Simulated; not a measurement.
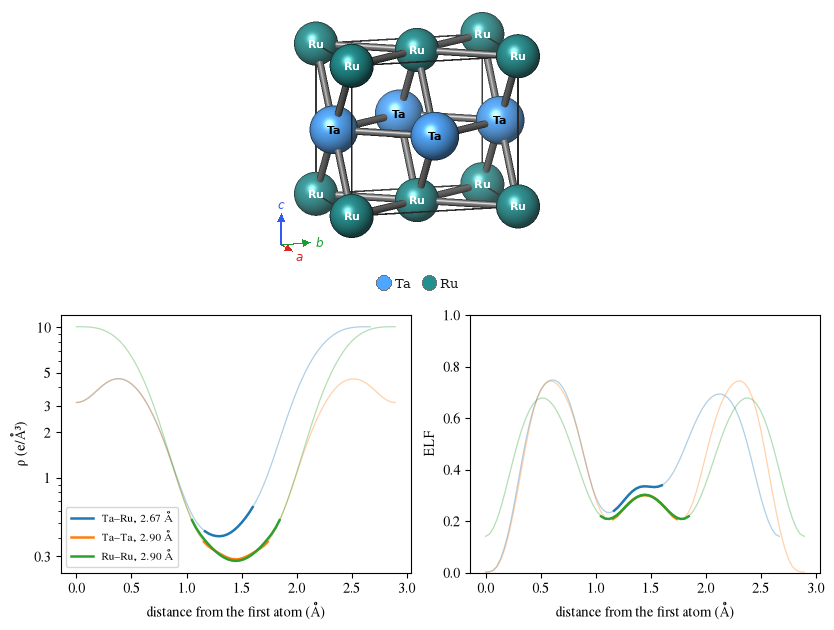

Figure. TaRu. Valence charge density (pseudo) and ELF along straight lines between neighbouring atoms. Thin, pale parts lie inside the atomic spheres. The structure is drawn too.

Space group Cmmm; a structure from a database of computed crystals, not necessarily the ambient phase; computed pressure about −13 GPa in this cell.

Method: Kohn-Sham DFT of a periodic cell, PBEsol, built-in PAW.

In a PAW calculation such maps are meaningful between the atoms, not at the nuclei.

```xyz
4
Lattice="3.3413 0.0000 0.0000 0.0000 4.7301 0.0000 0.0000 0.0000 4.1624" Properties=species:S:1:pos:R:3 pbc="T T T"
Ta    0.0000    2.3650    2.0812
Ta    1.6707    0.0000    2.0812
Ru    0.0000    0.0000    0.0000
Ru    1.6707    2.3650    0.0000
```

### Compare the contacts.

Ta–Ru (2.67 Å): ρ at the midpoint is about 0.41 e/Å³; the ELF is about 0.30 at the midpoint.
Ta–Ta (2.90 Å): ρ is about 0.29 e/Å³ halfway; the ELF is about 0.30 at the midpoint.
Ru–Ru (2.90 Å): ρ is about 0.28 e/Å³ halfway; the ELF is about 0.30 at the midpoint: no localised pair shows between them.

Cost: the PBEsol band structure behind this (2 atoms in its input) needed 5.8 s (wall time) on 2 threads of Arm Neoverse N1, with a peak memory of 0.38 GiB. Command: `dft run input.yaml --threads 2 --pin off --max-ram 5632MiB --backend cpu --events-out ev --progress --plain --runs-dir out`. The host was shared, and the program was a development build.
